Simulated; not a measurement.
**ZrHBrOF2: molecular dynamics**

- system: ZrHBrOF2, SMILES [OH][Zr]([F])([F])[Br]
- method: UKS BLYP-d4/def2-SVP

The geometry comes from this level: PBE0-D4/def2-TZVP.

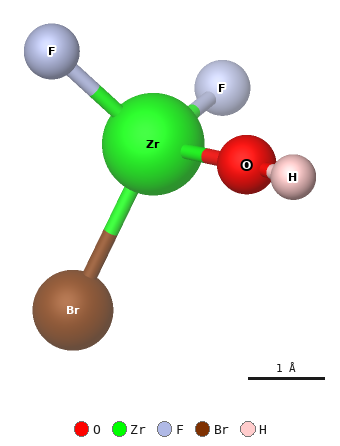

*The structure as given in the input (ball-and-stick view, seen at a tilt). Sticks mark near contacts.*

### Input
```yaml
crystal:
  periodic: [false, false, false]
  atoms:
    - {symbol: O, position_ang: [-0.916612, 0.999419, 0.484518]}
    - {symbol: Zr, position_ang: [0.296260, -0.350706, -0.039302]}
    - {symbol: F, position_ang: [1.949526, -0.080423, 0.846661]}
    - {symbol: F, position_ang: [-0.395055, -2.040336, 0.469128]}
    - {symbol: Br, position_ang: [0.638955, -0.281342, -2.527405]}
    - {symbol: H, position_ang: [-1.531073, 1.689390, 0.720201]}
basis:
  gaussian: {orbitals: def2-SVP}
magnetization: {spin_polarized: true, initial_magnetization: 0}
hamiltonian: {xc: {name: BLYP}, dispersion: d4}
md: {timestep: 2 fs, n_steps: 20, ensemble: nvt_langevin, temperature: 700, initial_velocities: maxwell_boltzmann, friction: 0.01, seed: 70}
```

Launched with:
```bash
dft run in.yaml --threads 4 --pin off --events-out ev --progress --plain --max-ram 10444MiB
```

### What the program printed
```
Functional definition: BLYP
  name "BLYP"
  cite "Becke, Phys. Rev. A 38, 3098 (1988) doi:10.1103/PhysRevA.38.3098"
  cite "Lee, Yang & Parr, Phys. Rev. B 37, 785 (1988) doi:10.1103/PhysRevB.37.785"
  parameter beta = 0.0042
  parameter a = 0.04918
  parameter b = 0.132
  parameter c = 0.2533
  parameter d = 0.349
  exchange = b88_x(beta = beta)
  correlation = lyp_c(a = a, b = b, c = c, d = d)
1120 factors; their error is unknown
mean field evaluation 1: about -78806.8295 eV, gradient 5.7e1 eV
mean field evaluation 2: about -78667.5153 eV, gradient 1.9e2 eV
mean field evaluation 4: about -78816.3726 eV, gradient 1.5e1 eV
mean field evaluation 8: about -78817.5601 eV, gradient 3.0e-1 eV
mean field evaluation 16: about -78817.4832 eV, gradient 8.6e-5 eV
mean field -78817.48317105 eV, -2896.4890821271 hartree, gradient 1.8e-5 eV, S^2 0.000000; 0 other end points of the search recorded, 0 dependent functions left out
the calculation of the forces begins
reference -78817.48357253 eV, -2896.4890968814 hartree; 37, 37 occupied and 73, 73 virtual orbitals, 1120 factors
md step     0: t =     0.00 fs  T =   583.3 K  F+E_penalty+E_count = -78817.76824059 eV  E_kin = 0.452410 eV  (30 SCF iters)
these checks for a lower state are left out or cut short: starts, cluster_reference, orbital_swaps, neighbouring_geometries, increment
1120 factors; their error is unknown
mean field -78817.43589166 eV, -2896.4873446416 hartree, gradient 1.9e-5 eV, S^2 0.000000; 0 other end points of the search recorded, 0 dependent functions left out
[... from here on the field's lines of each further geometry are left out, up to the last ...]
md step     1: t =     2.00 fs  T =   551.8 K  F+E_penalty+E_count = -78817.71827992 eV  E_kin = 0.427979 eV  (31 SCF iters, 13 dispersion substeps)
md step     2: t =     4.00 fs  T =   561.6 K  F+E_penalty+E_count = -78817.74576455 eV  E_kin = 0.435537 eV  (32 SCF iters, 13 dispersion substeps)
md step     3: t =     6.00 fs  T =   578.5 K  F+E_penalty+E_count = -78817.72888935 eV  E_kin = 0.448656 eV  (31 SCF iters, 13 dispersion substeps)
md step     4: t =     8.00 fs  T =   457.3 K  F+E_penalty+E_count = -78817.72672782 eV  E_kin = 0.354629 eV  (31 SCF iters, 13 dispersion substeps)
md step     5: t =    10.00 fs  T =   392.3 K  F+E_penalty+E_count = -78817.64510317 eV  E_kin = 0.304270 eV  (31 SCF iters, 13 dispersion substeps)
md step     6: t =    12.00 fs  T =   380.4 K  F+E_penalty+E_count = -78817.61063077 eV  E_kin = 0.295007 eV  (31 SCF iters, 13 dispersion substeps)
md step     7: t =    14.00 fs  T =   403.7 K  F+E_penalty+E_count = -78817.61967449 eV  E_kin = 0.313111 eV  (31 SCF iters, 13 dispersion substeps)
md step     8: t =    16.00 fs  T =   346.9 K  F+E_penalty+E_count = -78817.54939921 eV  E_kin = 0.269038 eV  (31 SCF iters, 13 dispersion substeps)
md step     9: t =    18.00 fs  T =   348.3 K  F+E_penalty+E_count = -78817.54355101 eV  E_kin = 0.270159 eV  (31 SCF iters, 13 dispersion substeps)
md step    10: t =    20.00 fs  T =   269.7 K  F+E_penalty+E_count = -78817.48543215 eV  E_kin = 0.209184 eV  (32 SCF iters, 13 dispersion substeps)
md step    11: t =    22.00 fs  T =   268.1 K  F+E_penalty+E_count = -78817.52086706 eV  E_kin = 0.207930 eV  (31 SCF iters, 13 dispersion substeps)
md step    12: t =    24.00 fs  T =   275.5 K  F+E_penalty+E_count = -78817.46903778 eV  E_kin = 0.213670 eV  (31 SCF iters, 13 dispersion substeps)
md step    13: t =    26.00 fs  T =   366.3 K  F+E_penalty+E_count = -78817.53960692 eV  E_kin = 0.284102 eV  (31 SCF iters, 13 dispersion substeps)
md step    14: t =    28.00 fs  T =   339.8 K  F+E_penalty+E_count = -78817.48737369 eV  E_kin = 0.263545 eV  (31 SCF iters, 13 dispersion substeps)
md step    15: t =    30.00 fs  T =   329.1 K  F+E_penalty+E_count = -78817.54011526 eV  E_kin = 0.255245 eV  (32 SCF iters, 13 dispersion substeps)
md step    16: t =    32.00 fs  T =   317.1 K  F+E_penalty+E_count = -78817.52752946 eV  E_kin = 0.245958 eV  (30 SCF iters, 13 dispersion substeps)
md step    17: t =    34.00 fs  T =   360.2 K  F+E_penalty+E_count = -78817.58344037 eV  E_kin = 0.279322 eV  (30 SCF iters, 13 dispersion substeps)
md step    18: t =    36.00 fs  T =   296.8 K  F+E_penalty+E_count = -78817.53583763 eV  E_kin = 0.230205 eV  (30 SCF iters, 13 dispersion substeps)
md step    19: t =    38.00 fs  T =   390.0 K  F+E_penalty+E_count = -78817.57934300 eV  E_kin = 0.302461 eV  (31 SCF iters, 13 dispersion substeps)
the calculation of the forces begins
reference -78817.32612652 eV, -2896.4833108471 hartree; 37, 37 occupied and 73, 73 virtual orbitals, 1120 factors
1120 factors; their error is unknown
mean field evaluation 192: about -78817.3257 eV, gradient 5.0e-2 eV
mean field -78817.32572366 eV, -2896.4832960423 hartree, gradient 2.1e-5 eV, S^2 0.000000; 1 other end points of the search recorded, 0 dependent functions left out
the calculation of the forces begins
reference -78817.32612652 eV, -2896.4833108471 hartree; 37, 37 occupied and 73, 73 virtual orbitals, 1120 factors
md step    20: t =    40.00 fs  T =   453.6 K  F+E_penalty+E_count = -78817.60327497 eV  E_kin = 0.351803 eV  (31 SCF iters, 13 dispersion substeps)
```

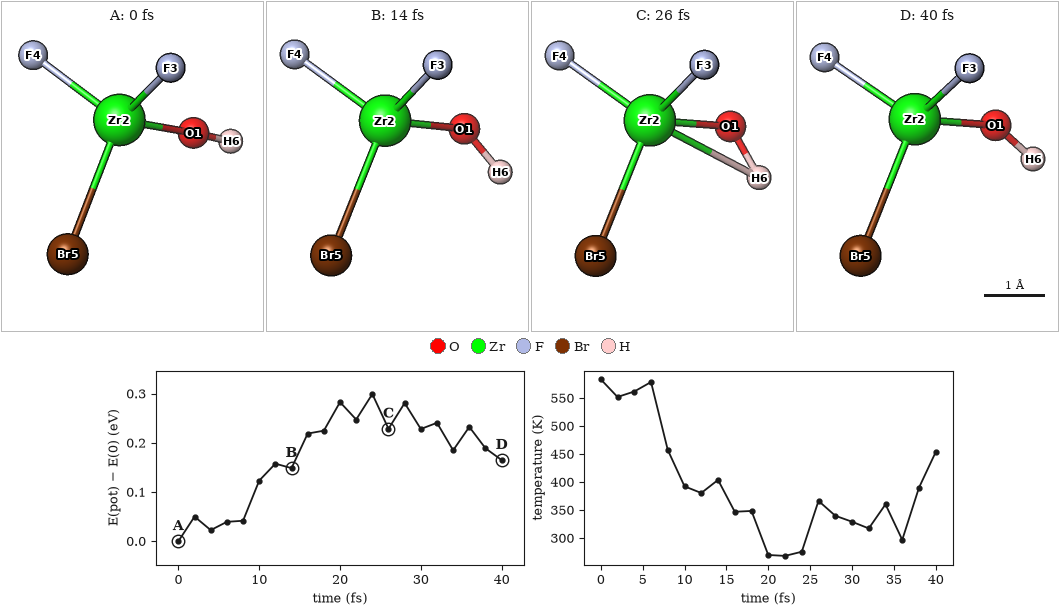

*Frames of the molecular dynamics (ball-and-stick, seen at a tilt) above the curves, on which the letters mark them.*

The trajectory kept here has 21 frames over 40 fs. The temperature starts at 583 K, ranges from 268 to 583 K and averages 333 K over the second half. The potential energy ends 0.165 eV above its first value. After an unweighted best fit of the last frame on the first, the root-mean-square displacement is 0.17 Å.

```
Total energy: -78817.60367782 eV, -2896.4935106694 hartree
Atom 0 at    -0.741049     1.051142     0.656715 Å, force     0.066905    -1.209558     0.381932 eV/Å
Atom 1 at     0.284328    -0.364337    -0.064420 Å, force     2.308692    -0.238617    -0.568869 eV/Å
Atom 2 at     2.056035    -0.101194     0.744072 Å, force    -0.961751    -0.248966    -0.457334 eV/Å
Atom 3 at    -0.375426    -2.090903     0.363610 Å, force    -0.334883    -0.457759     0.278037 eV/Å
Atom 4 at     0.589888    -0.299315    -2.632388 Å, force    -0.146847     0.096783     0.521898 eV/Å
Atom 5 at    -1.091357     1.900249     0.489316 Å, force    -0.932115     2.058117    -0.155664 eV/Å
Dipole moment:    -0.404938     0.448898     0.109664 e Å
```

### Trajectory as extended XYZ (Å, eV, eV/Å), 16 of the 21 frames kept, from step=0 to step=20
```
6
Properties=species:S:1:pos:R:3:forces:R:3 step=0 time_fs=0.0 energy=-78817.76824 temperature=583.3
O    -0.9166    0.9994    0.4845   -0.0144   0.0155   0.0077
Zr    0.2963   -0.3507   -0.0393    0.1235  -0.0758  -0.3725
F     1.9495   -0.0804    0.8467    0.6428   0.1056   0.3411
F    -0.3951   -2.0403    0.4691   -0.2688  -0.6563   0.1944
Br    0.6390   -0.2813   -2.5274    0.0536   0.0111  -0.3908
H    -1.5311    1.6894    0.7202   -0.5367   0.5999   0.2201
6
Properties=species:S:1:pos:R:3:forces:R:3 step=1 time_fs=2.0 energy=-78817.71828 temperature=551.8
O    -0.9151    1.0071    0.5059   -1.6061   2.0927   0.3814
Zr    0.3009   -0.3511   -0.0389   -0.3852  -0.0348  -0.2380
F     1.9489   -0.0909    0.8506    0.7445   0.1177   0.3712
F    -0.4004   -2.0474    0.4701   -0.1617  -0.4029   0.1130
Br    0.6340   -0.2823   -2.5322    0.0563   0.0159  -0.3288
H    -1.5304    1.8098    0.6574    1.3523  -1.7886  -0.2988
6
Properties=species:S:1:pos:R:3:forces:R:3 step=3 time_fs=6.0 energy=-78817.72889 temperature=578.5
O    -0.9223    1.0370    0.5485    1.3679  -2.0286  -0.2593
Zr    0.3077   -0.3514   -0.0431   -1.2338  -0.0082   0.2628
F     1.9518   -0.1095    0.8583    0.6793   0.1006   0.2887
F    -0.4137   -2.0672    0.4684    0.1149   0.2569  -0.0873
Br    0.6249   -0.2879   -2.5425    0.0551   0.0344  -0.1956
H    -1.3834    1.8507    0.4984   -0.9834   1.6450  -0.0093
6
Properties=species:S:1:pos:R:3:forces:R:3 step=4 time_fs=8.0 energy=-78817.72673 temperature=457.3
O    -0.9260    1.0457    0.5692    0.9150  -1.2378  -0.3547
Zr    0.3091   -0.3508   -0.0455   -1.3724  -0.1132   0.4807
F     1.9550   -0.1149    0.8640    0.5439   0.0820   0.1961
F    -0.4190   -2.0779    0.4652    0.2304   0.5439  -0.1659
Br    0.6210   -0.2908   -2.5481    0.0521   0.0494  -0.1364
H    -1.3248    1.9033    0.4229   -0.3691   0.6757  -0.0199
6
Properties=species:S:1:pos:R:3:forces:R:3 step=5 time_fs=10.0 energy=-78817.64510 temperature=392.3
O    -0.9298    1.0499    0.5894   -0.0321   1.2338  -1.0021
Zr    0.3098   -0.3509   -0.0465   -1.3791  -0.2117   0.6652
F     1.9603   -0.1187    0.8705    0.3636   0.0585   0.0826
F    -0.4235   -2.0880    0.4622    0.3214   0.7732  -0.2237
Br    0.6175   -0.2936   -2.5525    0.0485   0.0635  -0.0838
H    -1.2787    1.9825    0.3511    0.6778  -1.9174   0.5618
6
Properties=species:S:1:pos:R:3:forces:R:3 step=7 time_fs=14.0 energy=-78817.61967 temperature=403.7
O    -0.9317    1.0705    0.6241    1.0229  -1.2883  -0.6149
Zr    0.3100   -0.3520   -0.0485   -1.1220  -0.2982   1.1128
F     1.9793   -0.1227    0.8825   -0.1897  -0.0219  -0.2438
F    -0.4290   -2.1047    0.4526    0.4534   1.1175  -0.3018
Br    0.6104   -0.2973   -2.5627    0.0229   0.0920   0.0651
H    -1.1356    1.9410    0.2535   -0.1875   0.3989  -0.0173
6
Properties=species:S:1:pos:R:3:forces:R:3 step=8 time_fs=16.0 energy=-78817.54940 temperature=346.9
O    -0.9241    1.0762    0.6380    1.2708  -2.6196  -0.0019
Zr    0.3089   -0.3532   -0.0512   -0.8160  -0.4152   1.2988
F     1.9919   -0.1244    0.8838   -0.4903  -0.0648  -0.4130
F    -0.4292   -2.1122    0.4473    0.4899   1.2311  -0.3259
Br    0.6069   -0.2969   -2.5690    0.0046   0.1061   0.1255
H    -1.0733    1.9022    0.2105   -0.4589   1.7624  -0.6835
6
Properties=species:S:1:pos:R:3:forces:R:3 step=9 time_fs=18.0 energy=-78817.54355 temperature=348.3
O    -0.9132    1.0753    0.6506    0.7508  -0.0462  -1.3394
Zr    0.3059   -0.3549   -0.0533   -0.4136  -0.4853   1.3597
F     2.0055   -0.1263    0.8804   -0.7581  -0.1021  -0.5500
F    -0.4280   -2.1160    0.4420    0.4762   1.2355  -0.3159
Br    0.6038   -0.2956   -2.5756   -0.0150   0.1159   0.1750
H    -1.0291    1.9265    0.1369   -0.0404  -0.7178   0.6706
6
Properties=species:S:1:pos:R:3:forces:R:3 step=11 time_fs=22.0 energy=-78817.52087 temperature=268.1
O    -0.8914    1.0747    0.6622    0.7080  -0.6239  -0.9473
Zr    0.2979   -0.3585   -0.0584    0.3552  -0.4809   1.3614
F     2.0289   -0.1275    0.8669   -1.1894  -0.1680  -0.7508
F    -0.4227   -2.1155    0.4294    0.3816   1.0763  -0.2540
Br    0.5995   -0.2925   -2.5899   -0.0574   0.1251   0.2862
H    -0.9709    1.8765    0.0990   -0.1981   0.0714   0.3045
6
Properties=species:S:1:pos:R:3:forces:R:3 step=12 time_fs=24.0 energy=-78817.46904 temperature=275.5
O    -0.8783    1.0717    0.6641    0.8155  -2.6242   0.5648
Zr    0.2937   -0.3593   -0.0604    0.7470  -0.4663   1.2507
F     2.0370   -0.1260    0.8569   -1.3137  -0.1904  -0.7951
F    -0.4166   -2.1115    0.4199    0.2914   0.8975  -0.1902
Br    0.5974   -0.2919   -2.5957   -0.0763   0.1293   0.3283
H    -0.9556    1.8303    0.1233   -0.4639   2.2541  -1.1585
6
Properties=species:S:1:pos:R:3:forces:R:3 step=13 time_fs=26.0 energy=-78817.53961 temperature=366.3
O    -0.8626    1.0606    0.6680    0.3266  -0.2357  -0.7722
Zr    0.2908   -0.3592   -0.0607    1.1773  -0.4072   0.9876
F     2.0451   -0.1244    0.8446   -1.3676  -0.2008  -0.7942
F    -0.4057   -2.1051    0.4082    0.1559   0.6169  -0.0905
Br    0.5950   -0.2920   -2.6004   -0.0887   0.1322   0.3467
H    -0.9574    1.8653    0.1120   -0.2034   0.0946   0.3227
6
Properties=species:S:1:pos:R:3:forces:R:3 step=15 time_fs=30.0 energy=-78817.54011 temperature=329.1
O    -0.8280    1.0381    0.6670   -0.4695   1.5449  -1.0658
Zr    0.2882   -0.3587   -0.0572    1.9517  -0.4528   0.2421
F     2.0536   -0.1204    0.8193   -1.2952  -0.2005  -0.6969
F    -0.3879   -2.0933    0.3834   -0.1078   0.0390   0.1145
Br    0.5903   -0.2957   -2.6102   -0.1110   0.1379   0.4232
H    -0.9757    1.8956    0.1478    0.0319  -1.0685   0.9829
6
Properties=species:S:1:pos:R:3:forces:R:3 step=16 time_fs=32.0 energy=-78817.52753 temperature=317.1
O    -0.8108    1.0330    0.6652   -0.0130  -1.4360   0.8144
Zr    0.2875   -0.3591   -0.0565    2.2120  -0.5439  -0.0321
F     2.0555   -0.1171    0.8054   -1.2386  -0.2038  -0.6458
F    -0.3822   -2.0909    0.3743   -0.1886  -0.1411   0.1761
Br    0.5881   -0.2968   -2.6145   -0.1227   0.1386   0.4624
H    -0.9844    1.8419    0.2285   -0.6491   2.1862  -0.7750
6
Properties=species:S:1:pos:R:3:forces:R:3 step=17 time_fs=34.0 energy=-78817.58344 temperature=360.2
O    -0.7922    1.0268    0.6647   -0.5630   0.3396   0.1462
Zr    0.2868   -0.3594   -0.0575    2.3822  -0.6495  -0.3038
F     2.0568   -0.1132    0.7880   -1.1480  -0.2041  -0.5792
F    -0.3791   -2.0907    0.3687   -0.2389  -0.2472   0.2150
Br    0.5870   -0.2977   -2.6188   -0.1281   0.1341   0.4701
H    -1.0143    1.8813    0.2749   -0.3041   0.6272   0.0517
6
Properties=species:S:1:pos:R:3:forces:R:3 step=19 time_fs=38.0 energy=-78817.57934 temperature=390.0
O    -0.7568    1.0339    0.6614   -1.4625   2.5544  -0.3485
Zr    0.2846   -0.3622   -0.0609    2.4810  -0.4795  -0.6169
F     2.0574   -0.1056    0.7572   -1.0100  -0.2265  -0.4823
F    -0.3761   -2.0895    0.3636   -0.3327  -0.4531   0.2793
Br    0.5890   -0.2990   -2.6273   -0.1408   0.1116   0.4942
H    -1.0891    1.9537    0.3911    0.4650  -1.5069   0.6742
6
Properties=species:S:1:pos:R:3:forces:R:3 step=20 time_fs=40.0 energy=-78817.60328 temperature=453.6
O    -0.7410    1.0511    0.6567    0.0669  -1.2096   0.3819
Zr    0.2843   -0.3643   -0.0644    2.3087  -0.2386  -0.5689
F     2.0560   -0.1012    0.7441   -0.9618  -0.2490  -0.4573
F    -0.3754   -2.0909    0.3636   -0.3349  -0.4578   0.2780
Br    0.5899   -0.2993   -2.6324   -0.1468   0.0968   0.5219
H    -1.0914    1.9002    0.4893   -0.9321   2.0581  -0.1557
```

### Key numbers

| quantity | value |
| --- | --- |
| outcome | finished |
| mean temperature over the second half | 333 K |
| trajectory | 20 steps, 40 fs |
| ensemble | nvt_langevin |
| temperature in the input | 700 K |
| time step | 2 fs |
| potential energy (last step) | −78817.6037 eV |
| mean-field energy (last step) | −78817.3261 eV |
| dispersion energy (last step) | −0.2776 eV |
| SCF solution under orbital rotations (last step) | stable |
| largest force (length of the vector) (last step) | 2.390 eV/Å |
| dipole moment (last step) | 2.95 D |
| hardware | 4 threads of Intel Xeon, 15 GiB of memory available, shared host |
| wall time | 28 s (CPU time 1.7 min) |
| peak memory | 0.43 GiB |

So short a trajectory is not equilibrated. The logged temperature at the start can lie below the typed one, since it is counted over all degrees of freedom. The temperature stays far from the 700 K of the thermostat over the second half: the run isn't equilibrated.
